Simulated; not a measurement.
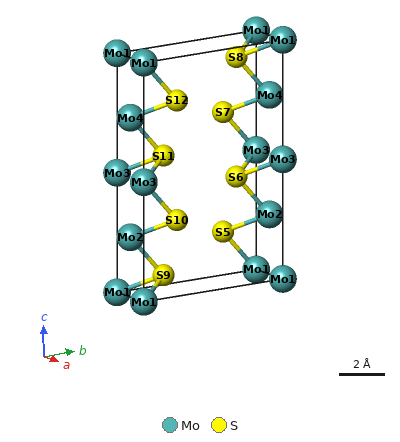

*The structure (ball-and-stick view of the cell of the calculation, seen slightly off an axis; atoms are numbered from 1 in the order of the input).*

Near neighbours in the crystal (not all of them lie inside the picture): Mo has 6 S at 2.41 Å; S has 3 Mo at 2.41 Å.

Single-point calculation, with input and output: MoS₂

System: MoS₂ (R-3m, 12 atoms in the cell).
Method: DFT PBEsol, scalar-relativistic, plane waves, PAW, no spin polarisation.

The structure derives from an entry of the Crystallography Open Database. It belongs to a series of runs on one base structure; here: the relaxed cell repeated 4 times. Figures and captions count atoms from 1; the log counts them from 0 in places.

What the program printed:
```
Warning: crystal.symmetry: narrowed to the stabiliser of the k-point mesh — unitary ops 16 → 8; excluded 8 operations that carry a point of the 15×8×5 mesh (shift [0, 0, 0]) off the mesh (the run samples exactly the mesh kpoints.mp_grid names, as under crystal.symmetry.detect: false, and its converged state has the mesh's symmetry, not the crystal's; ε∞, the Born charges and the force constants of a linear response (`dielectric:` by the response, `phonons.method: dfpt`) are averaged over those of the crystal's operations that the state keeps within a tolerance, where `mesh_tensors`, `unaveraged_element` or `gamma_mean_max_change_ev_ang2` stands beside them; a row that `dielectric.field_direction` solves alone is averaged likewise, with nothing beside; a Γ-centred mesh of equal divisions is mapped onto itself by every operation and keeps the whole group, as does a half-shifted one under kpoints.further_shifts: images)
Engine: dft, aarch64-unknown-linux-gnu
Pseudopotentials: kind: paw
Pseudopotential: Mo, paw, valence charge 14, recommended cutoff 420 eV (normal), Mo.paw
Pseudopotential: S, paw, valence charge 6, recommended cutoff 420 eV (normal), S.paw
Functional definition: PBEsol
  exchange = pbesol_x
  correlation = pbesol_c
Crystal: 12 atoms, lattice volume = 205.280 Å³
Basis set: ecut = 420 eV, 4005 PW (Γ), exchange–correlation on 48×90×150 points (8 copies of the dense FFT grid, shifted against one another)
Bands: 64, of which v1, the nominal top of the filled ones, is band 52 counted from 1 (51 counted from 0)
Symmetry: 8 space group operations
k-points: 301 of 600
Non-local potential: Mo, projectors of the file, l = 0: 3, l = 1: 2, l = 2: 2, l = 3: 1
Non-local potential: S, projectors of the file, l = 0: 2, l = 1: 2, l = 2: 2
PAW form: soft (Blöchl's): semilocal exchange-correlation on the pseudo side does not see the compensation charge
PAW frozen core: Mo, regenerated for the run's functional, and the local potential with it (the file was generated under x = pbe(κ = 0.804, μ = 0.2195149727645171), c = pbe(β = 0.06672455060314922))
PAW frozen core: S, regenerated for the run's functional, and the local potential with it (the file was generated under x = pbe(κ = 0.804, μ = 0.2195149727645171), c = pbe(β = 0.06672455060314922))
PAW one-centre angular grid: Mo, 590 points (default); XC on 64 Gauss nodes
PAW one-centre angular grid: S, 110 points (default); XC on 64 Gauss nodes
Initial density: superposition of atomic densities (neutral atoms: chi_scale 0, normalization atom), corrected by the library's trained network
Initial wavefunctions: pseudopotential atomic-orbital guess
Functional: x = pbesol(κ = 0.804, μ = 0.12345679012345678), c = pbesol(β = 0.046)
SCF iter   1: F=—  HF=-26677.488241 eV  |F-HF|=—  |Δ(HF+E_count)|=         —  Δρ=5.65e-3  dr2=6.09e-2  ethr=1.77e-3  ⟨swp⟩=5.3  Hψ=71460  notcnv=0
preconditioner: auto → Kerker (q_TF=auto, 2.436 Å⁻¹)  [metal: Δε(μ)=0.009 eV  Ē_g=7.516 eV  σ=0.150 eV  W_gap=0.04  n_scr=52 (ndim 8)  ℏωp=22.0 eV  f_vac=0.004  D(μ)=3.69/eV (n_scr^D=16)]
SCF iter   2: F=—  HF=-26677.480632 eV  |F-HF|=—  |Δ(HF+E_count)|=   7.61e-3  Δρ=3.23e-3  dr2=2.34e-2  ethr=5.86e-5  ⟨swp⟩=2.7  Hψ=33413  notcnv=0
SCF iter   3: F=—  HF=-26677.475961 eV  |F-HF|=—  |Δ(HF+E_count)|=   4.67e-3  Δρ=5.40e-4  dr2=2.10e-3  ethr=2.25e-5  ⟨swp⟩=2.0  Hψ=29024  notcnv=0
SCF iter   4: F=—  HF=-26677.475864 eV  |F-HF|=—  |Δ(HF+E_count)|=   9.70e-5  Δρ=2.24e-4  dr2=3.88e-4  ethr=2.02e-6  ⟨swp⟩=2.6  Hψ=27769  notcnv=0
SCF iter   5: F=—  HF=-26677.475876 eV  |F-HF|=—  |Δ(HF+E_count)|=   1.23e-5  Δρ=5.92e-5  dr2=1.96e-5  ethr=3.73e-7  ⟨swp⟩=2.0  Hψ=26569  notcnv=0
SCF iter   6: F=—  HF=-26677.476016 eV  |F-HF|=—  |Δ(HF+E_count)|=   1.40e-4  Δρ=1.59e-5  dr2=6.20e-7  ethr=1.88e-8  ⟨swp⟩=2.0  Hψ=26681  notcnv=0
SCF iter   7: F=-26677.476016 eV  HF=-26677.476016 eV  |F-HF|=1.75e-9  |Δ(HF+E_count)|=   2.94e-7  Δρ=3.35e-6  dr2=2.25e-8  ethr=9.62e-11  ⟨swp⟩=13.9  Hψ=147492  notcnv=0
SCF 1 converged in 7 iterations: F = -26677.476016 eV  dr2 = 2.25e-8
  greatest PAW one-centre occupation: 0.999 electrons in one spin orbital (limit 2), on the Mo atom at site 3 (counted from 0), in its partial waves of l = 0
```

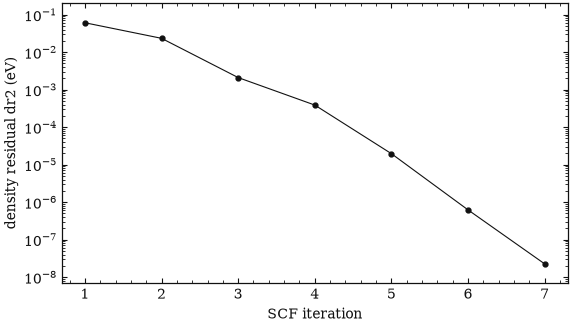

*Convergence of the self-consistent field: density residual dr2 against the SCF iteration.*

The residual falls at every step.

```
SCF converged after 7 iterations
Free energy (F): -26677.476016 eV
Harris-Foulkes:  -26677.476016 eV  (|F-HF|=1.75e-9)
Internal energy: -26677.434057 eV  (E = F + TS)
E sigma→0 (E₀):  -26677.455037 eV
Entropy (-TS):   -0.041959 eV (-3.497 meV/atom)
Fermi energy:    11.687377 eV
--- Per-component energies (eV) ---
  E_band       = -558.792150
  E_kinetic    = 2624.182824
  E_local      = -7421.703045  (includes V_loc(G=0)·N_el)
  E_nonlocal   = 807.137425
  E_hartree    = 2833.994338
  E_xc         = -1501.778266
  E_vxc        = -1617.194594  (∫ρ·V_xc dr)
  E_paw        = -17247.778346  (= ΣΔE_a)
  E_vpaw       = -619.201537  (= ΣTr[D̂ρ^β])
  E_aug_tail   = 0.000161  (compensation charges beyond the density's cutoff)
  E_ewald      = -6772.821939
  E_core_change = 1.332792  (= ΣΔE_core)
  E_smearing   = -0.041959  (= −TS)
  E_closure    = 0.000000  (closes the sum)
  Σ components = -26677.476016   (vs F -26677.476016, Δ=0.00e0)
--- Forces (eV/Å), atoms counted from 1 ---
  atom   1  Mo     0.00000000     0.00000000     0.00000000
  atom   2  Mo     0.00000000     0.00000000     0.00000000
  atom   3  Mo     0.00000000     0.00000000     0.00000000
  atom   4  Mo     0.00000000    -0.00000000     0.00000000
  atom   5  S      0.00140055     0.00080906    -0.00344492
  atom   6  S      0.00140055     0.00080906    -0.00344492
  atom   7  S      0.00140055     0.00080906    -0.00344492
  atom   8  S      0.00140055     0.00080906    -0.00344492
  atom   9  S     -0.00140055    -0.00080906     0.00344492
  atom  10  S     -0.00140055    -0.00080906     0.00344492
  atom  11  S     -0.00140055    -0.00080906     0.00344492
  atom  12  S     -0.00140055    -0.00080906     0.00344492
  max |Σ_I F_I| component: 4.34e-19 eV/Å
--- Stress (GPa, compression-positive) ---
        0.048769       0.003000       0.023595
        0.003000       0.045515       0.014397
        0.023595       0.014397      -0.034126
  P = ⅓ Tr σ = 0.0201 GPa (0.201 kbar)
--- Band table (eV; the first three rows and the last of 301) ---
  k-point 0: bands = ["-49.9104", "-49.8860", "-49.8860", "-49.8615", "-24.3147", "-24.0928", "-24.0928", "-24.0534", "-24.0070", "-24.0070", "-23.9691", "-23.9605", "-23.9171", "-23.9171", "-23.8644", "-23.8630", "-3.5526", "-2.5916", "-2.5916", "-1.9142", "-1.7187", "-1.6380", "-1.6380", "-0.7500", "4.4669", "4.5884", "5.5102", "5.5102", "6.1597", "6.2862", "6.7449", "6.7449", "7.4718", "7.4718", "7.6513", "7.9546", "7.9548", "8.1090", "8.1090", "8.9425", "9.5822", "9.5887", "9.5887", "9.9308", "9.9308", "9.9383", "9.9383", "10.0266", "10.0344", "10.3886", "10.8566", "10.8567", "11.7820", "11.7822", "12.2392", "12.2392", "12.7543", "12.7543", "13.0915", "13.8315", "14.6985", "14.6985", "14.7643", "14.7643"]
  k-point 1: bands = ["-49.9092", "-49.8936", "-49.8785", "-49.8627", "-24.3040", "-24.1622", "-24.0512", "-24.0255", "-24.0185", "-23.9927", "-23.9666", "-23.9628", "-23.9332", "-23.9009", "-23.8744", "-23.8670", "-3.5094", "-2.9058", "-2.2715", "-1.9032", "-1.7455", "-1.7398", "-1.4988", "-0.8360", "4.5242", "4.7390", "5.2506", "5.6311", "5.9484", "6.4936", "6.5754", "6.8873", "6.9919", "7.6774", "7.8258", "7.9793", "7.9985", "8.1528", "8.3167", "8.8553", "9.0874", "9.5993", "9.8073", "9.8690", "9.9484", "9.9762", "10.0274", "10.1348", "10.2254", "10.3632", "10.6636", "10.6931", "11.8085", "11.9396", "11.9900", "12.5954", "12.6560", "12.8196", "13.0590", "13.7128", "14.4371", "14.7491", "14.8009", "14.8017"]
  k-point 2: bands = ["-49.9058", "-49.9004", "-49.8716", "-49.8662", "-24.2729", "-24.2241", "-24.0446", "-24.0345", "-23.9797", "-23.9694", "-23.9592", "-23.9585", "-23.9477", "-23.9075", "-23.8862", "-23.8745", "-3.3817", "-3.1763", "-2.0045", "-1.8705", "-1.8331", "-1.8161", "-1.3001", "-1.0517", "4.6907", "4.9474", "5.1531", "5.6280", "5.7877", "5.8461", "6.9143", "7.0607", "7.1740", "7.5209", "7.7528", "7.8671", "8.0437", "8.1179", "8.6897", "8.7153", "9.1634", "9.6453", "9.7151", "9.8908", "9.9446", "9.9663", "10.1127", "10.1657", "10.2870", "10.3880", "10.4636", "10.4876", "11.8424", "11.8764", "12.2275", "12.4831", "12.8915", "12.9796", "13.0054", "13.4057", "14.3557", "14.5185", "14.7777", "14.8385"]
  k-point 300: bands = ["-49.8642", "-49.8626", "-49.8610", "-49.8593", "-24.3095", "-24.3037", "-24.2452", "-24.2332", "-24.0664", "-24.0235", "-23.9807", "-23.9686", "-23.9656", "-23.9626", "-23.9595", "-23.9566", "-1.6701", "-1.6330", "-1.6166", "-1.2788", "-1.1445", "-1.1158", "-0.9603", "-0.7685", "4.5286", "4.6372", "5.2520", "5.5822", "5.7060", "5.9443", "6.0538", "6.1569", "6.4649", "6.9903", "7.1239", "7.2601", "7.2709", "7.6388", "7.6607", "7.7258", "7.8183", "7.9585", "8.4954", "8.8293", "8.8548", "8.9419", "9.1842", "9.2285", "10.1430", "10.5646", "11.1383", "11.3766", "12.1370", "12.2124", "12.9979", "13.0758", "13.4559", "13.4929", "13.6680", "13.7604", "14.0189", "14.1543", "14.6315", "15.3398"]
```

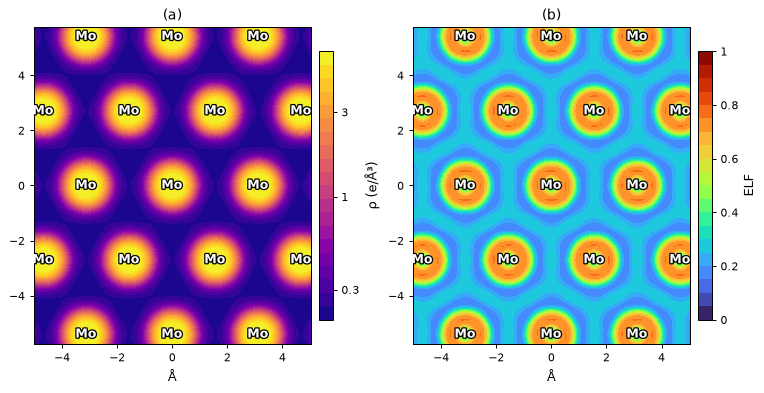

*(a) valence charge density (pseudo); (b) electron localisation function on the (010) plane of the calculation cell.*

Away from the nuclei the density in this plane falls to 0.2 e/Å³ at its lowest. The strong features right at Mo lie inside the PAW spheres (semicore, d or f shells) and say nothing about bonding. Core electrons are frozen (PAW), so the fields are smoothed inside the atomic spheres.

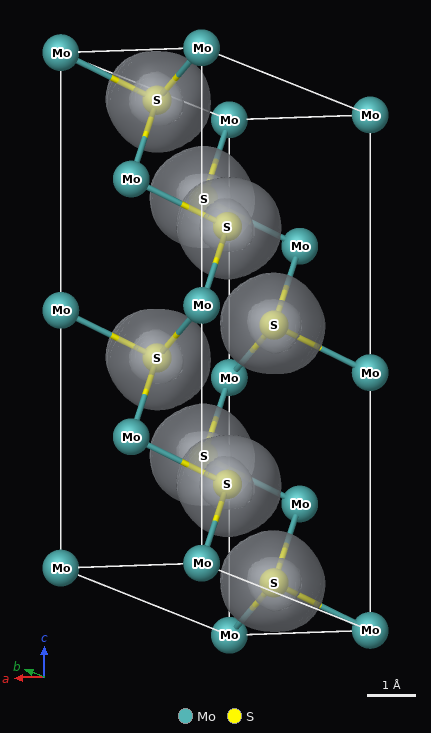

*Isosurface of the electron localisation function at 0.7 (grey), seen at an oblique angle. Only the valence region is drawn (cores and ρ < 0.01 e/Å³ removed). Sticks mark near contacts. The outline is the calculation cell.*

Values along the shortest contacts: Mo–S (2.41 Å): the ELF is about 0.40 at the midpoint.

This output came from the following input.

Input:
```yaml
crystal:
  lattice:
    - [1.5602034497, -2.7023516451, 0.0]
    - [1.5602034497, -0.9007838817, -6.0860250709]
    - [9.3612206983, 5.4047032901, 0.0]
  atoms:
    - { symbol: Mo, position: [0.0, 0.0, 0.0] }
    - { symbol: Mo, position: [0.5, 0.0, 0.25] }
    - { symbol: Mo, position: [0.0, 0.0, 0.5] }
    - { symbol: Mo, position: [0.5, 0.0, 0.75] }
    - { symbol: S, position: [0.1315349756, 0.7369300487, 0.1885891626] }
    - { symbol: S, position: [0.6315349756, 0.7369300487, 0.4385891626] }
    - { symbol: S, position: [0.1315349756, 0.7369300487, 0.6885891626] }
    - { symbol: S, position: [0.6315349756, 0.7369300487, 0.9385891626] }
    - { symbol: S, position: [0.3684650244, 0.2630699513, 0.0614108374] }
    - { symbol: S, position: [0.8684650244, 0.2630699513, 0.3114108374] }
    - { symbol: S, position: [0.3684650244, 0.2630699513, 0.5614108374] }
    - { symbol: S, position: [0.8684650244, 0.2630699513, 0.8114108374] }
basis:
  ecutwfc: 420
kpoints:
  mp_grid: { grid: [15, 8, 5] }
hamiltonian:
  xc: pbesol
scf:
  occupations: { method: gaussian, width: 0.15 }
output:
  forces: true
  stress: true
  eigenvalues: true
  write_density: true
  write_potential: true
  elf: true
  volumetric_format: npy
```

Run as:
```bash
dft run input.yaml --threads 2 --pin off --max-ram 5120MiB --backend cpu --events-out ev --progress --plain --runs-dir out
```

Summary:

```json
{"quantity": "outcome", "value": "converged"}
{"quantity": "space group (tolerance 0.01 Å)", "value": "R-3m (166)"}
{"quantity": "electrons treated", "value": "104"}
{"quantity": "free energy", "value": "−26677.4760 eV"}
{"quantity": "Fermi energy", "value": "11.687 eV"}
{"quantity": "gap on the k-point mesh", "value": "none (metallic)"}
{"quantity": "pressure", "value": "0.02 GPa"}
{"quantity": "largest force (length of the vector)", "value": "0.004 eV/Å"}
{"quantity": "hardware", "value": "2 threads of Arm Neoverse V2, 24 GiB of memory available, shared host"}
{"quantity": "wall time", "value": "2.1 min (CPU time 4.3 min)"}
{"quantity": "peak memory", "value": "2.3 GiB"}
```

Notes:

Warnings of the run: the k-point mesh lowers the symmetry that the run can use.
